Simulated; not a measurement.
## ZnO$_{2}$: single-point calculation

The run: single-point calculation of ZnO$_{2}$ (12 atoms in the cell). Method and program: DFT PBEsol, scalar-relativistic, plane waves, PAW, no spin polarisation.

The structure derives from a Materials Project entry. Figures and captions count atoms from 1; the log counts them from 0 in places.

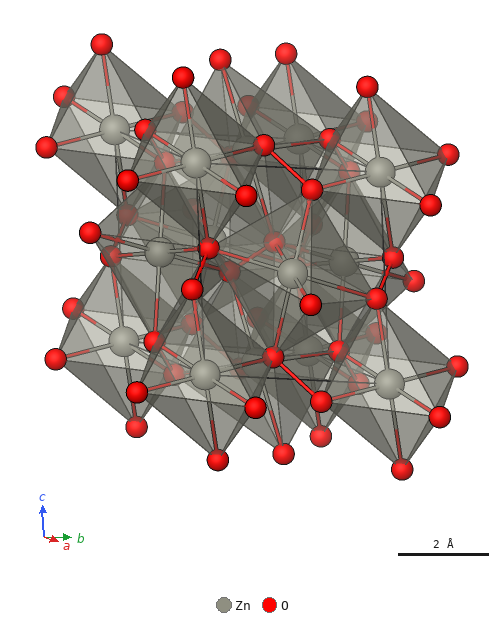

Figure 1. The structure as given in the input (polyhedral view of the cell of the calculation, seen slightly off an axis; polyhedra are completed across the faces of the cell).

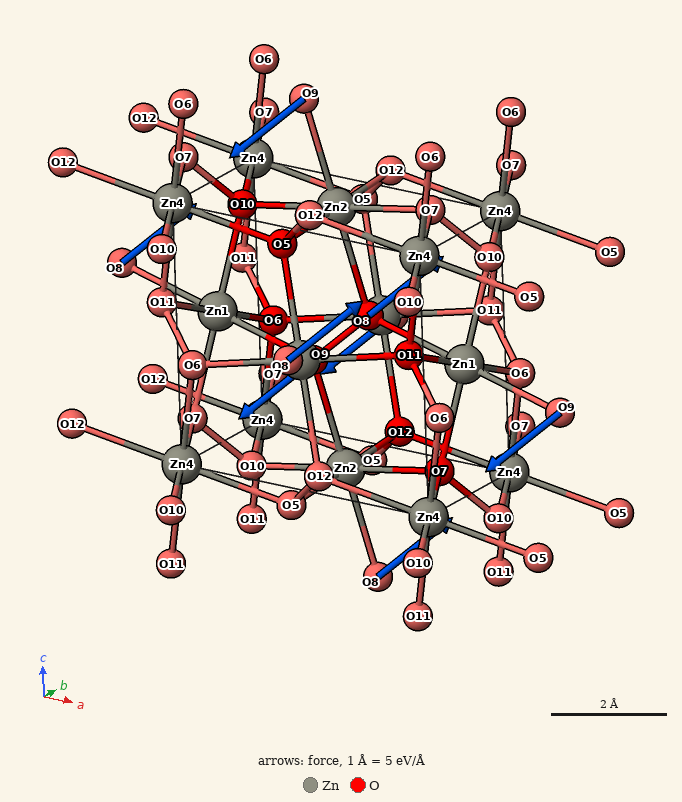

Figure 2. Forces on the atoms as blue arrows (ball-and-stick view of the cell of the calculation, seen slightly off an axis; neighbours outside the cell are drawn fainter; atoms are numbered from 1 in the order of the input). The largest act on O8, O9 (8.59 eV/Å). The geometry is not a stationary point of this energy.

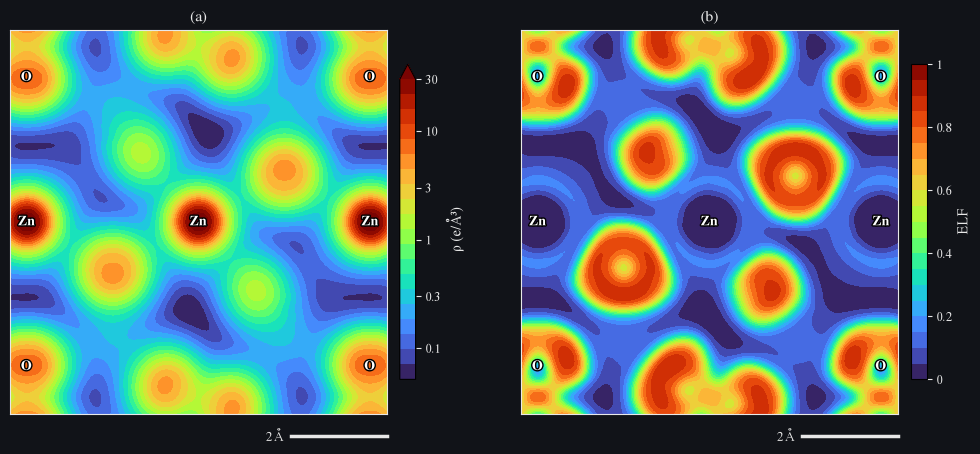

Figure 3. (a) valence pseudo-density; (b) ELF on the (100) plane of the conventional cell. The plane passes through Zn and O nuclei. Away from the nuclei the density in this plane falls to 0.05 e/Å³ at its lowest. Core electrons are frozen (PAW), so the fields are smoothed inside the atomic spheres.

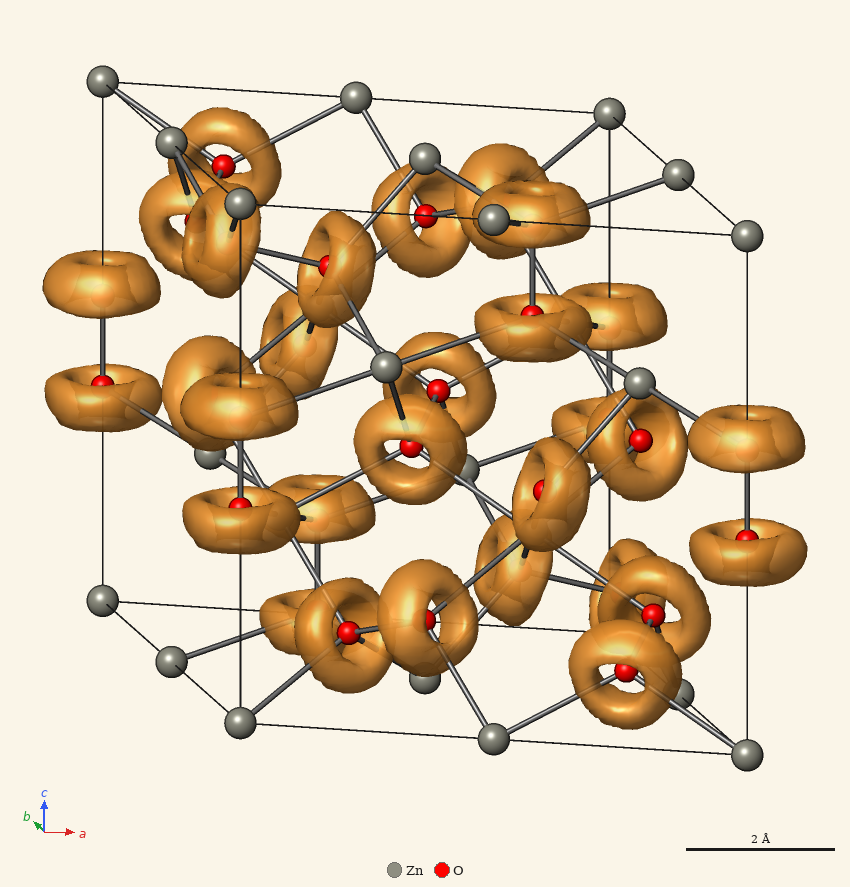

Figure 4. Isosurface of the electron localisation function at 0.8 (orange), seen slightly off an axis. Only the valence region is drawn (cores and ρ < 0.01 e/Å³ removed). Sticks mark near contacts. The outline is the cell set on symmetry axes. Along the contacts the grid gives the following. Zn–O (1.95 Å): the ELF is about 0.25 at the midpoint.

These pictures come from the run below.

## Input
```yaml
crystal:
  lattice:
    - [4.7516164859, -0.2790333792, -0.2790333792]
    - [-0.2790333792, 4.7516164859, -0.2790333792]
    - [-0.2790333792, -0.2790333792, 4.7516164859]
  atoms:
    - { symbol: Zn, position: [0.0, 0.5, 0.5] }
    - { symbol: Zn, position: [0.5, 0.5, 0.0] }
    - { symbol: Zn, position: [0.5, 0.0, 0.5] }
    - { symbol: Zn, position: [0.0, 0.0, 0.0] }
    - { symbol: O, position: [0.4124604578, 0.0875395422, 0.9124604578] }
    - { symbol: O, position: [0.0875395422, 0.9124604578, 0.4124604578] }
    - { symbol: O, position: [0.9124604578, 0.4124604578, 0.0875395422] }
    - { symbol: O, position: [0.5875395422, 0.5875395422, 0.5875395422] }
    - { symbol: O, position: [0.4124604578, 0.4124604578, 0.4124604578] }
    - { symbol: O, position: [0.0875395422, 0.5875395422, 0.9124604578] }
    - { symbol: O, position: [0.9124604578, 0.0875395422, 0.5875395422] }
    - { symbol: O, position: [0.5875395422, 0.9124604578, 0.0875395422] }
basis:
  ecutwfc: 520.0
kpoints:
  mp_grid: { grid: [6, 6, 6] }
hamiltonian:
  xc: pbesol
scf:
  occupations: { method: gaussian, width: 0.05 }
output:
  forces: true
  stress: true
  eigenvalues: true
  write_density: true
  write_potential: true
  elf: true
  volumetric_format: npy
```

Run as:
```bash
dft run input.yaml --threads 4 --pin off --max-ram 8192MiB --backend cpu --events-out ev --progress --plain --runs-dir out
```

## Log
```
Engine: dft, x86_64-unknown-linux-gnu
Pseudopotentials: kind: paw
Pseudopotential: Zn, paw, valence charge 12, recommended cutoff 420 eV (normal), Zn.paw
Pseudopotential: O, paw, valence charge 6, recommended cutoff 420 eV (normal), O.paw
Functional definition: PBEsol
  exchange = pbesol_x
  correlation = pbesol_c
Crystal: 12 atoms, lattice volume = 106.128 Å³
Basis set: ecut = 520 eV, 2841 PW (Γ), exchange–correlation on 72×72×72 points (8 copies of the dense FFT grid, shifted against one another)
Bands: 60, of which v1, the nominal top of the filled ones, is band 48 counted from 1 (47 counted from 0)
Symmetry: 6 space group operations
Space group: R-3 (ITA 148), of the structure as read, at distance tolerance 4.7e-5 Å
k-points: 40 of 216
Non-local potential: Zn, projectors of the file, l = 0: 2, l = 1: 2, l = 2: 3, l = 3: 1
Non-local potential: O, projectors of the file, l = 0: 2, l = 1: 2, l = 2: 1
PAW form: soft (Blöchl's): semilocal exchange-correlation on the pseudo side does not see the compensation charge
PAW frozen core: Zn, regenerated for the run's functional, and the local potential with it (the file was generated under x = pbe(κ = 0.804, μ = 0.2195149727645171), c = pbe(β = 0.06672455060314922))
PAW frozen core: O, regenerated for the run's functional, and the local potential with it (the file was generated under x = pbe(κ = 0.804, μ = 0.2195149727645171), c = pbe(β = 0.06672455060314922))
PAW one-centre angular grid: Zn, 590 points (default); XC on 64 Gauss nodes
PAW one-centre angular grid: O, 110 points (default); XC on 64 Gauss nodes
Initial density: superposition of atomic densities (neutral atoms: chi_scale 0, normalization atom), corrected by the library's trained network
Initial wavefunctions: pseudopotential atomic-orbital guess
Functional: x = pbesol(κ = 0.804, μ = 0.12345679012345678), c = pbesol(β = 0.046)
SCF iter   1: F=—  HF=-17597.306370 eV  |F-HF|=—  |Δ(HF+E_count)|=         —  Δρ=1.88e-2  dr2=3.19e-1  ethr=1.77e-3  ⟨swp⟩=6.7  Hψ=10150  notcnv=0  defer=17
preconditioner: auto → Resta (q_TF=auto, 2.683 Å⁻¹)  ε∞=7.3  [insulator: Δε(μ)=1.346 eV  Ē_g=14.050 eV  σ=0.050 eV  W_gap=1.00  n_scr=32 (ndim 8)  ℏωp=35.3 eV  f_vac=0.000  D(μ)=0.00/eV (n_scr^D=0)  ε∞_Penn≈7.3]
SCF iter   2: F=—  HF=-17597.226029 eV  |F-HF|=—  |Δ(HF+E_count)|=   8.03e-2  Δρ=6.67e-3  dr2=5.42e-2  ethr=3.33e-4  ⟨swp⟩=2.5  Hψ=3912  notcnv=0  defer=258
SCF iter   3: F=—  HF=-17597.211051 eV  |F-HF|=—  |Δ(HF+E_count)|=   1.50e-2  Δρ=1.69e-3  dr2=3.49e-3  ethr=5.64e-5  ⟨swp⟩=2.1  Hψ=4042  notcnv=0  defer=258
SCF iter   4: F=—  HF=-17597.210727 eV  |F-HF|=—  |Δ(HF+E_count)|=   3.24e-4  Δρ=1.18e-3  dr2=9.76e-4  ethr=3.64e-6  ⟨swp⟩=2.0  Hψ=3683  notcnv=0  defer=258
SCF iter   5: F=—  HF=-17597.210098 eV  |F-HF|=—  |Δ(HF+E_count)|=   6.29e-4  Δρ=2.39e-4  dr2=1.06e-4  ethr=1.02e-6  ⟨swp⟩=2.0  Hψ=3671  notcnv=0  defer=258
SCF iter   6: F=—  HF=-17597.210070 eV  |F-HF|=—  |Δ(HF+E_count)|=   2.75e-5  Δρ=5.21e-5  dr2=3.73e-6  ethr=1.11e-7  ⟨swp⟩=2.1  Hψ=3598  notcnv=0  defer=258
SCF iter   7: F=—  HF=-17597.210129 eV  |F-HF|=—  |Δ(HF+E_count)|=   5.86e-5  Δρ=2.32e-5  dr2=4.64e-7  ethr=3.88e-9  ⟨swp⟩=2.0  Hψ=3865  notcnv=0  defer=258
SCF iter   8: F=—  HF=-17597.210129 eV  |F-HF|=—  |Δ(HF+E_count)|=   9.37e-8  Δρ=1.60e-5  dr2=1.53e-7  ethr=1.04e-10  ⟨swp⟩=15.1  Hψ=20260  notcnv=0
SCF iter   9: F=-17597.210129 eV  HF=-17597.210129 eV  |F-HF|=2.08e-8  |Δ(HF+E_count)|=   1.09e-7  Δρ=4.04e-6  dr2=1.31e-8  ethr=1.04e-10  ⟨swp⟩=9.3  Hψ=17211  notcnv=0
SCF 1 converged in 9 iterations: F = -17597.210129 eV  dr2 = 1.31e-8
  greatest PAW one-centre occupation: 0.994 electrons in one spin orbital (limit 2), on the Zn atom at site 0 (counted from 0), in its partial waves of l = 2
SCF converged after 9 iterations
Free energy (F): -17597.210129 eV
Harris-Foulkes:  -17597.210129 eV  (|F-HF|=2.08e-8)
Internal energy: -17597.210129 eV  (E = F + TS)
E sigma→0 (E₀):  -17597.210129 eV
Fermi energy:    11.454540 eV
--- Per-component energies (eV) ---
  E_band       = 260.411224
  E_kinetic    = 1927.525024
  E_local      = -8212.469123  (includes V_loc(G=0)·N_el)
  E_nonlocal   = 2884.134346
  E_hartree    = 3260.825494
  E_xc         = -1120.834890
  E_vxc        = -952.524458  (∫ρ·V_xc dr)
  E_paw        = -8404.614423  (= ΣΔE_a)
  E_vpaw       = -1907.904989  (= ΣTr[D̂ρ^β])
  E_aug_tail   = 0.006237  (compensation charges beyond the density's cutoff)
  E_ewald      = -7935.254517
  E_core_change = 3.471723  (= ΣΔE_core)
  E_smearing   = -0.000000  (= −TS)
  E_closure    = -0.000000  (closes the sum)
  Σ components = -17597.210129   (vs F -17597.210129, Δ=0.00e0)
--- Forces (eV/Å), atoms counted from 1 ---
  atom   1  Zn     0.00000000    -0.00000000    -0.00000000
  atom   2  Zn     0.00000000     0.00000000    -0.00000000
  atom   3  Zn    -0.00000000     0.00000000     0.00000000
  atom   4  Zn     0.00000000     0.00000000    -0.00000000
  atom   5  O     -0.01388860    -1.42687359     0.07591038
  atom   6  O     -1.42687359     0.07591038    -0.01388860
  atom   7  O      0.07591038    -0.01388860    -1.42687359
  atom   8  O      4.96218647     4.96218647     4.96218647
  atom   9  O     -4.96218647    -4.96218647    -4.96218647
  atom  10  O     -0.07591038     0.01388860     1.42687359
  atom  11  O      1.42687359    -0.07591038     0.01388860
  atom  12  O      0.01388860     1.42687359    -0.07591038
  max |Σ_I F_I| component: 6.66e-16 eV/Å
--- Stress (GPa, compression-positive) ---
       19.183179      15.450489      15.450488
       15.450488      19.183179      15.450489
       15.450489      15.450488      19.183179
  P = ⅓ Tr σ = 19.1832 GPa (191.832 kbar)
--- Band table (eV; the first three rows and the last of 40) ---
  k-point 0: bands = ["-14.6018", "-12.5745", "-11.7802", "-11.7802", "-6.4131", "-6.4131", "-6.2892", "-4.1214", "1.5922", "1.5922", "1.7606", "2.1348", "2.5389", "2.5389", "3.2109", "3.6123", "3.6123", "3.8381", "3.8551", "3.8551", "3.9777", "3.9777", "4.3892", "4.5703", "4.5703", "4.6389", "4.6514", "4.6514", "4.7619", "4.7728", "4.7728", "4.8643", "4.8643", "4.9670", "4.9670", "4.9773", "5.3505", "5.5939", "5.5939", "5.6823", "6.7368", "7.1911", "7.1911", "9.9398", "9.9398", "10.0471", "10.8483", "10.8483", "12.7502", "12.7502", "12.9090", "13.5838", "17.3158", "17.5343", "17.8433", "17.8433", "19.9355", "19.9355", "21.1820", "21.1820"]
  k-point 1: bands = ["-14.5910", "-12.5335", "-11.8283", "-11.7692", "-6.4369", "-6.4150", "-6.3146", "-4.1372", "1.4957", "1.5967", "1.6842", "2.0539", "2.5279", "2.6233", "3.1206", "3.3503", "3.4640", "3.6641", "3.8194", "3.8637", "4.0365", "4.1484", "4.2793", "4.4583", "4.5390", "4.6035", "4.6519", "4.7443", "4.8123", "4.8808", "4.8884", "4.9533", "4.9665", "4.9768", "5.0564", "5.1837", "5.4752", "5.6315", "5.7841", "5.9096", "6.7933", "7.2749", "7.4009", "9.7259", "9.8454", "9.9751", "10.6072", "10.8375", "12.4346", "12.7013", "12.8867", "14.0569", "17.0253", "17.4351", "17.7495", "18.1245", "19.8142", "19.9524", "20.9690", "21.0971"]
  k-point 2: bands = ["-14.5692", "-12.4259", "-11.9506", "-11.7469", "-6.4968", "-6.4131", "-6.3569", "-4.1667", "1.2843", "1.3859", "1.7633", "1.9004", "2.4488", "2.8272", "2.9555", "3.2298", "3.3026", "3.5327", "3.7473", "3.8632", "3.9865", "4.1374", "4.2936", "4.4018", "4.5684", "4.6336", "4.6386", "4.7678", "4.8050", "4.9209", "4.9402", "5.0018", "5.0339", "5.1459", "5.2505", "5.3302", "5.6175", "5.7271", "6.1307", "6.6698", "6.9101", "7.7193", "7.9922", "9.0444", "9.4316", "9.9201", "10.0918", "10.8143", "12.2050", "12.5500", "12.8482", "14.7351", "16.4652", "17.3117", "17.6076", "18.4473", "19.4329", "19.8617", "20.4546", "20.7386"]
  k-point 39: bands = ["-14.5134", "-12.0663", "-12.0663", "-11.7183", "-6.7811", "-6.7811", "-6.6578", "-4.4487", "1.4494", "1.5443", "1.5443", "2.1131", "2.5510", "2.7227", "2.7227", "2.7384", "2.7384", "2.7861", "3.0862", "3.0862", "4.6221", "4.6221", "4.6527", "4.6753", "4.6753", "4.7934", "4.8947", "4.8947", "4.9187", "5.0123", "5.0123", "5.0963", "5.9788", "5.9788", "6.0261", "6.3303", "6.9756", "6.9756", "7.1820", "7.2959", "7.2959", "7.7235", "7.8406", "7.8406", "7.9601", "7.9601", "9.3945", "9.3945", "13.0538", "13.0538", "13.2882", "15.9809", "16.5817", "17.2101", "17.2101", "17.3952", "17.7870", "17.8300", "17.8300", "19.2115"]
```

## Key numbers

```csv
quantity,value
outcome,converged
space group (tolerance 0.01 Å),R-3 (148)
electrons treated,96
free energy,−17597.2101 eV
Fermi energy,11.455 eV
gap on the k-point mesh,1.21 eV
pressure,19.18 GPa
largest force (length of the vector),8.595 eV/Å
hardware,"4 threads of Intel Xeon @ 2.50GHz (Skylake/Cascade Lake), 32 GiB of memory available, shared host"
wall time,8.9 s (CPU time 34 s)
peak memory,0.73 GiB
```

## Notes

The cell is under a pressure of 19.2 GPa at this level, so it is not at its equilibrium volume.
